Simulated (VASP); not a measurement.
# A VASP study of Cu2O (Cuprite) (PBE): structure first, properties next, part 4 of 7

Aim: relax Cu2O (Cuprite) with PBE, compute its properties on that cell and hold them against experiment. The start is a cell from a database of measured crystal structures.

VASP 6.6.1, plane waves and PAW; the level of theory is named at each step.

So far, least gap on mesh and path (eV): step 5 (band structure (PBE)) 0.466. The relaxed cell has a = 4.308 Å (conventional setting).

**7. Zone-centre phonons (PBE)**

Level of this step: PBE; plane waves and PAW (Cu, O) (VASP).

Zone-centre modes test whether the atoms sit at a minimum within this cell. IBRION = 8 takes the force constants from linear response, which needs tightly converged orbitals.

Contents of INCAR:

```
SYSTEM = Cu2O
PREC = Accurate
ENCUT = 520
EDIFF = 1E-08
NELM = 100
ISMEAR = 0
SIGMA = 0.05
LREAL = .FALSE.
ALGO = Normal
GGA = PE
NBANDS = 34
LASPH = .TRUE.
LORBIT = 11
LWAVE = .FALSE.
LCHARG = .FALSE.
KPAR = 4
IBRION = 8
ISIF = 2
```

Contents of POSCAR:

```
Cu2O
1.0
    4.3078385414      0.0000000000      0.0000000000
    0.0000000000      4.3078385414      0.0000000000
    0.0000000000      0.0000000000      4.3078385414
Cu O
4 2
Direct
    0.2500000000      0.2500000000      0.2500000000
    0.2500000000      0.7500000000      0.7500000000
    0.7500000000      0.7500000000      0.2500000000
    0.7500000000      0.2500000000      0.7500000000
    0.0000000000      0.0000000000      0.0000000000
    0.5000000000      0.5000000000      0.5000000000
```

Contents of KPOINTS:

```
Automatic mesh
0
Gamma
5 5 5
0 0 0
```

PAW data sets: Cu and O (PBE family, release 64).

On the command line:

```sh
mpirun -np 4 vasp_std
```

The log of the run:

```text
[... set-up lines as in an earlier step ...]
 entering main loop
       N       E                     dE             d eps       ncg     rms          rms(c)
[... 13 cycles as in an earlier step ...]
DAV:  14    -0.272866902729E+02    0.88210E-06   -0.10321E-05   802   0.686E-02    0.264E-03
DAV:  15    -0.272866902272E+02    0.45617E-07   -0.16514E-06   982   0.199E-02    0.156E-03
DAV:  16    -0.272866902045E+02    0.22742E-07   -0.23571E-07   952   0.528E-03    0.252E-04
DAV:  17    -0.272866902282E+02   -0.23734E-07   -0.89036E-09   448   0.116E-03    0.198E-04
DAV:  18    -0.272866902371E+02   -0.88658E-08   -0.86639E-09   394   0.159E-03
   1 F= -.27286690E+02 E0= -.27286690E+02  d E =-.928692E-12
 Linear response reoptimize wavefunctions to high precision
DAV:   1    -0.272866902381E+02   -0.10159E-08   -0.19371E-09   400   0.467E-04
DAV:   2    -0.272866902381E+02    0.10004E-10   -0.84635E-10   394   0.299E-04
 Linear response DOF=           2
 Linear response progress:
  Degree of freedom:   1/  2
       N       E                     dE             d eps       ncg     rms          rms(c)
RMM:   1    -0.248281901545E+00   -0.24828E+00   -0.28446E-01  4091   0.622E+00
RMM:   2    -0.243091549940E+00    0.51904E-02   -0.11737E-02  3391   0.121E+00    0.150E-01
RMM:   3    -0.243483275952E+00   -0.39173E-03   -0.27997E-03  3987   0.337E-01    0.945E-02
RMM:   4    -0.243732273342E+00   -0.24900E-03   -0.34101E-04  3979   0.127E-01    0.140E-02
RMM:   5    -0.243729381847E+00    0.28915E-05   -0.26220E-05  4088   0.283E-02    0.689E-03
RMM:   6    -0.243726083779E+00    0.32981E-05   -0.21238E-06  3859   0.897E-03    0.411E-03
RMM:   7    -0.243731726222E+00   -0.56424E-05   -0.24237E-07  3438   0.961E-03    0.251E-03
RMM:   8    -0.243732380855E+00   -0.65463E-06   -0.82582E-07  3390   0.656E-03    0.412E-04
RMM:   9    -0.243729476823E+00    0.29040E-05   -0.14261E-07  4239   0.209E-03    0.257E-04
RMM:  10    -0.243728796006E+00    0.68082E-06   -0.44683E-09  4283   0.495E-04    0.182E-04
RMM:  11    -0.243727839170E+00    0.95684E-06   -0.31721E-08  4345   0.312E-04    0.692E-05
RMM:  12    -0.243727651611E+00    0.18756E-06    0.18700E-08  3864   0.202E-04    0.292E-05
RMM:  13    -0.243727532077E+00    0.11953E-06   -0.12666E-08  4554   0.177E-04    0.120E-05
RMM:  14    -0.243727465731E+00    0.66346E-07    0.22661E-08  4190   0.154E-04    0.929E-06
RMM:  15    -0.243727450816E+00    0.14915E-07    0.10602E-08  4387   0.150E-04    0.508E-06
RMM:  16    -0.243727416294E+00    0.34522E-07   -0.14392E-08  5035   0.147E-04    0.911E-07
RMM:  17    -0.243727420549E+00   -0.42546E-08    0.16470E-09  5170   0.142E-04    0.115E-06
 first order change of Fermi-energy  -0.12011E-03
 force on displaced ion       1 direction 1 :  -8.771  -7.139  -7.139
 Linear response progress:
  Degree of freedom:   2/  2
       N       E                     dE             d eps       ncg     rms          rms(c)
RMM:   1    -0.370818731622E+00   -0.37082E+00    0.49426E-01  3929   0.468E+00
RMM:   2    -0.364341232291E+00    0.64775E-02   -0.20495E-02  2100   0.168E+00    0.142E-01
RMM:   3    -0.366469562336E+00   -0.21283E-02   -0.83347E-03  2519   0.586E-01    0.747E-02
RMM:   4    -0.367012586926E+00   -0.54302E-03   -0.10021E-03  2264   0.332E-01    0.835E-02
RMM:   5    -0.367769903130E+00   -0.75732E-03   -0.40439E-04  2261   0.198E-01    0.172E-02
RMM:   6    -0.367870438344E+00   -0.10054E-03   -0.23927E-04  2943   0.752E-02    0.887E-03
RMM:   7    -0.367836753301E+00    0.33685E-04   -0.73453E-06  2759   0.167E-02    0.776E-03
RMM:   8    -0.367818695997E+00    0.18057E-04   -0.19036E-06  2830   0.898E-03    0.191E-03
RMM:   9    -0.367800716149E+00    0.17980E-04   -0.69540E-07  2932   0.419E-03    0.685E-04
RMM:  10    -0.367795969598E+00    0.47466E-05   -0.20200E-07  2969   0.161E-03    0.489E-04
RMM:  11    -0.367794373861E+00    0.15957E-05   -0.88042E-08  2502   0.672E-04    0.142E-04
RMM:  12    -0.367794235327E+00    0.13853E-06   -0.58486E-08  2842   0.368E-04    0.692E-05
RMM:  13    -0.367794377119E+00   -0.14179E-06   -0.76010E-08  2978   0.293E-04    0.279E-05
RMM:  14    -0.367794270249E+00    0.10687E-06   -0.49237E-08  2808   0.218E-04    0.179E-05
RMM:  15    -0.367794119424E+00    0.15082E-06   -0.43879E-08  3216   0.213E-04    0.375E-06
RMM:  16    -0.367794070596E+00    0.48828E-07   -0.52263E-08  3382   0.204E-04    0.318E-06
RMM:  17    -0.367794112597E+00   -0.42001E-07   -0.45357E-08  3393   0.198E-04    0.361E-07
RMM:  18    -0.367794115531E+00   -0.29342E-08   -0.47033E-08  3582   0.195E-04    0.410E-07
 first order change of Fermi-energy   0.67163E-04
 force on displaced ion       5 direction 1 : -15.792  -0.000  -0.000
 Linear response finished
```

It took 61 s on 4 MPI ranks of Intel Xeon 6975P-C (Granite Rapids), shared host; peak memory 1.4 GiB.

Parts of OUTCAR (step 7):

```text
   NELECT =      56.0000    total number of electrons

  Total        0.0165791      0.0165791      0.0165791     -0.0000000     -0.0000000      0.0000000
  in kB        0.3322719      0.3322719      0.3322719     -0.0000000     -0.0000000      0.0000000
  external PRESSURE =       0.3322719 kB  Pullay stress =       0.0000000 kB

 POSITION                                       TOTAL-FORCE (eV/Angst)
 -----------------------------------------------------------------------------------
      1.07696      1.07696      1.07696         0.000000     -0.000000     -0.000000
      1.07696      3.23088      3.23088        -0.000000     -0.000000      0.000000
      3.23088      3.23088      1.07696         0.000000      0.000000      0.000000
      3.23088      1.07696      3.23088        -0.000000      0.000000      0.000000
      0.00000      0.00000      0.00000         0.000000     -0.000000     -0.000000
      2.15392      2.15392      2.15392         0.000000     -0.000000     -0.000000
 -----------------------------------------------------------------------------------
    total drift:                               -0.000000      0.000000      0.000000

 Eigenvectors and eigenvalues of the dynamical matrix
 ----------------------------------------------------

   1 f  =   18.275397 THz   114.827708 2PiTHz  609.601636 cm-1    75.580936 meV
             X         Y         Z           dx          dy          dz
      1.076960  1.076960  1.076960    -0.052134   -0.090190   -0.063926
      1.076960  3.230879  3.230879     0.179899   -0.194370   -0.168107
      3.230879  3.230879  1.076960    -0.052134   -0.090190    0.063926
      3.230879  1.076960  3.230879     0.179899   -0.194370    0.168107
      0.000000  0.000000  0.000000    -0.254695    0.567264    0.000000
      2.153919  2.153919  2.153919    -0.254695    0.567264    0.000000

   2 f  =   18.275397 THz   114.827708 2PiTHz  609.601636 cm-1    75.580936 meV
             X         Y         Z           dx          dy          dz
      1.076960  1.076960  1.076960    -0.127174   -0.127174   -0.155964
      1.076960  3.230879  3.230879     0.127174   -0.127174   -0.155964
      3.230879  3.230879  1.076960     0.127174    0.127174   -0.155964
      3.230879  1.076960  3.230879    -0.127174    0.127174   -0.155964
      0.000000  0.000000  0.000000    -0.000000   -0.000000    0.621818
      2.153919  2.153919  2.153919    -0.000000   -0.000000    0.621818

   3 f  =   18.275397 THz   114.827708 2PiTHz  609.601636 cm-1    75.580936 meV
             X         Y         Z           dx          dy          dz
      1.076960  1.076960  1.076960     0.194370    0.179899    0.168107
      1.076960  3.230879  3.230879     0.090190   -0.052134   -0.063926
      3.230879  3.230879  1.076960     0.194370    0.179899   -0.168107
      3.230879  1.076960  3.230879     0.090190   -0.052134    0.063926
      0.000000  0.000000  0.000000    -0.567264   -0.254695   -0.000000
      2.153919  2.153919  2.153919    -0.567264   -0.254695   -0.000000

   4 f  =   14.900664 THz    93.623636 2PiTHz  497.032666 cm-1    61.624169 meV
             X         Y         Z           dx          dy          dz
      1.076960  1.076960  1.076960    -0.000000   -0.000000   -0.000000
      1.076960  3.230879  3.230879     0.000000   -0.000000   -0.000000
      3.230879  3.230879  1.076960    -0.000000    0.000000   -0.000000
      3.230879  1.076960  3.230879     0.000000   -0.000000    0.000000
      0.000000  0.000000  0.000000    -0.118594    0.691785    0.085839
      2.153919  2.153919  2.153919     0.118594   -0.691785   -0.085839

   5 f  =   14.900664 THz    93.623636 2PiTHz  497.032666 cm-1    61.624169 meV
             X         Y         Z           dx          dy          dz
      1.076960  1.076960  1.076960    -0.000000   -0.000000   -0.000000
      1.076960  3.230879  3.230879    -0.000000   -0.000000    0.000000
      3.230879  3.230879  1.076960     0.000000   -0.000000    0.000000
[...]
1.076960  3.230879  3.230879     0.288675   -0.288675   -0.288675
      3.230879  3.230879  1.076960    -0.288675   -0.288675    0.288675
      3.230879  1.076960  3.230879    -0.288675    0.288675   -0.288675
      0.000000  0.000000  0.000000    -0.000000   -0.000000   -0.000000
      2.153919  2.153919  2.153919    -0.000000    0.000000    0.000000

   8 f  =    4.315443 THz    27.114726 2PiTHz  143.947675 cm-1    17.847229 meV
             X         Y         Z           dx          dy          dz
      1.076960  1.076960  1.076960     0.318277    0.278829   -0.125571
      1.076960  3.230879  3.230879    -0.300140    0.378533   -0.025867
      3.230879  3.230879  1.076960    -0.333092   -0.372539    0.007084
      3.230879  1.076960  3.230879     0.351228   -0.272835   -0.092619
      0.000000  0.000000  0.000000    -0.036234   -0.011975    0.236716
      2.153919  2.153919  2.153919    -0.036234   -0.011975    0.236716

   9 f  =    4.315443 THz    27.114726 2PiTHz  143.947675 cm-1    17.847229 meV
             X         Y         Z           dx          dy          dz
      1.076960  1.076960  1.076960    -0.132200    0.367752    0.180684
      1.076960  3.230879  3.230879     0.021035   -0.243364   -0.430433
      3.230879  3.230879  1.076960    -0.213859    0.286093   -0.195538
      3.230879  1.076960  3.230879     0.102695   -0.325024    0.415579
      0.000000  0.000000  0.000000     0.222088   -0.085364    0.029676
      2.153919  2.153919  2.153919     0.222088   -0.085364    0.029676

  10 f  =    4.315443 THz    27.114726 2PiTHz  143.947675 cm-1    17.847229 meV
             X         Y         Z           dx          dy          dz
      1.076960  1.076960  1.076960    -0.320121   -0.090924   -0.415740
      1.076960  3.230879  3.230879     0.361563    0.136899   -0.187918
      3.230879  3.230879  1.076960    -0.254104   -0.024906    0.427749
      3.230879  1.076960  3.230879     0.295546    0.202916    0.199927
      0.000000  0.000000  0.000000    -0.082794   -0.223742   -0.023992
      2.153919  2.153919  2.153919    -0.082794   -0.223742   -0.023992

  11 f  =    2.497188 THz    15.690295 2PiTHz   83.297224 cm-1    10.327535 meV
             X         Y         Z           dx          dy          dz
      1.076960  1.076960  1.076960    -0.295064   -0.096810    0.391874
      1.076960  3.230879  3.230879    -0.295064    0.096810   -0.391874
      3.230879  3.230879  1.076960     0.295064    0.096810    0.391874
      3.230879  1.076960  3.230879     0.295064   -0.096810   -0.391874
      0.000000  0.000000  0.000000    -0.000000   -0.000000    0.000000
      2.153919  2.153919  2.153919    -0.000000   -0.000000    0.000000

  12 f  =    2.497188 THz    15.690295 2PiTHz   83.297224 cm-1    10.327535 meV
             X         Y         Z           dx          dy          dz
      1.076960  1.076960  1.076960    -0.282141    0.396604   -0.114462
      1.076960  3.230879  3.230879    -0.282141   -0.396604    0.114462
      3.230879  3.230879  1.076960     0.282141   -0.396604   -0.114462
      3.230879  1.076960  3.230879     0.282141    0.396604    0.114462
      0.000000  0.000000  0.000000    -0.000000   -0.000000    0.000000
      2.153919  2.153919  2.153919    -0.000000   -0.000000   -0.000000

  13 f  =    2.071415 THz    13.015084 2PiTHz   69.094965 cm-1     8.566680 meV
             X         Y         Z           dx          dy          dz
      1.076960  1.076960  1.076960     0.452329   -0.333374   -0.118954
      1.076960  3.230879  3.230879    -0.452329   -0.332022   -0.120306
      3.230879  3.230879  1.076960    -0.213068    0.332022    0.118954
      3.230879  1.076960  3.230879     0.213068    0.333374    0.120306
      0.000000  0.000000  0.000000    -0.000000   -0.000000    0.000000
      2.153919  2.153919  2.153919    -0.000000   -0.000000    0.000000
    [... 43 further lines ...]
      0.000000  0.000000  0.000000     0.236249   -0.003882    0.004737
      2.153919  2.153919  2.153919     0.236249   -0.003882    0.004737

 ELASTIC MODULI CONTR FROM IONIC RELAXATION (kBar)
 Direction    XX          YY          ZZ          XY          YZ          ZX
 --------------------------------------------------------------------------------
 XX          -0.0000      0.0000      0.0000      0.0000     -0.0000     -0.0000
 YY           0.0000     -0.0000      0.0000      0.0000      0.0000      0.0000
 ZZ           0.0000      0.0000     -0.0000     -0.0000      0.0000     -0.0000
 XY           0.0000      0.0000     -0.0000   -545.2024     -0.0000      0.0000
 YZ          -0.0000      0.0000      0.0000     -0.0000   -545.2024     -0.0000
 ZX          -0.0000      0.0000     -0.0000      0.0000      0.0000   -545.2024
 --------------------------------------------------------------------------------

[... 9 parts as in an earlier step ...]

[... 2 further parts left out ...]
```

Energies printed during the response cycles are not total energies of the cell.

Numbers from this step:

| Item | Value |
| --- | --- |
| bands | 34 |
| irreducible k-points | 10 |
| pressure of the cell | 0.03323 GPa |
| largest force of the cell | 0 eV/Å |
| Fermi energy | 4.631 eV |

Transverse limit, no LO-TO splitting. Modes at Γ, with each element's share of the kinetic energy:

```csv
mode,frequency (cm⁻¹),symmetry,Cu %,O %
1,-0.1,acoustic,89,11
2,-0.1,acoustic,89,11
3,-0.1,acoustic,89,11
4,69.1,T2u,100,0
5,69.1,T2u,100,0
6,69.1,T2u,100,0
7,83.3,Eu,100,0
8,83.3,Eu,100,0
9,143.9,T1u,89,11
10,143.9,T1u,89,11
11,143.9,T1u,89,11
12,338.3,A2u,100,0
13,497.0,T2g,0,100
14,497.0,T2g,0,100
15,497.0,T2g,0,100
16,609.6,T1u,23,77
17,609.6,T1u,23,77
18,609.6,T1u,23,77
```

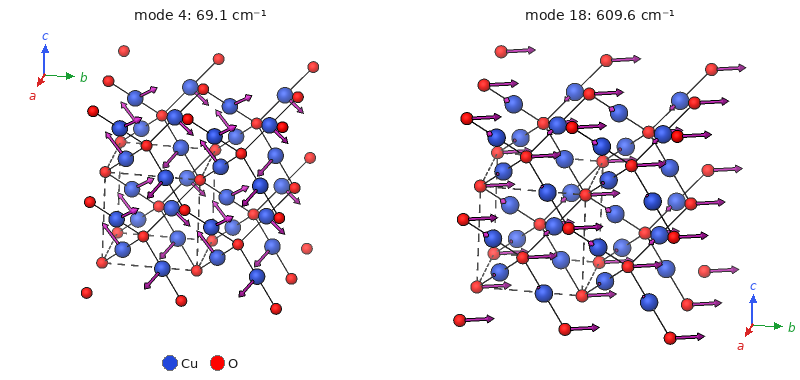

Displacement patterns of modes 4 and 18 at Γ; arrows are exaggerated. Bonds to atoms that aren't drawn are left out. 2×2×2 cells are drawn. Some periodic images of atoms are drawn too.

The three acoustic modes lie within 0.1 cm⁻¹ of zero, and all others are real. By the characters of their eigenvectors the optical modes sort into (cm⁻¹) Raman active: T2g 497; infrared active: T1u 144, T1u 610; silent: T2u 69, Eu 83, A2u 338. With a centre of inversion no mode is active in both.

(Continued in part 5 of 7.)

[Lines on the potential files, build, host, timing and source positions are cut from VASP's logs without a mark.]

[Logs are printed without paths, hosts, clocks, repeated set-up lines and the standing remarks that a program may print on its own settings, such as how far it seeks lower states.]

[Hosts, paths, dates, database ids (printed as entryN), source tags and the programs' standing remarks are cut or masked in the printed files.]

[A measured line is paired with the nearest computed mode of its activity, which favours agreement.]

[In band tables of VASP the shares of atoms and orbitals are scaled to a sum of 1 inside the atoms' spheres.]
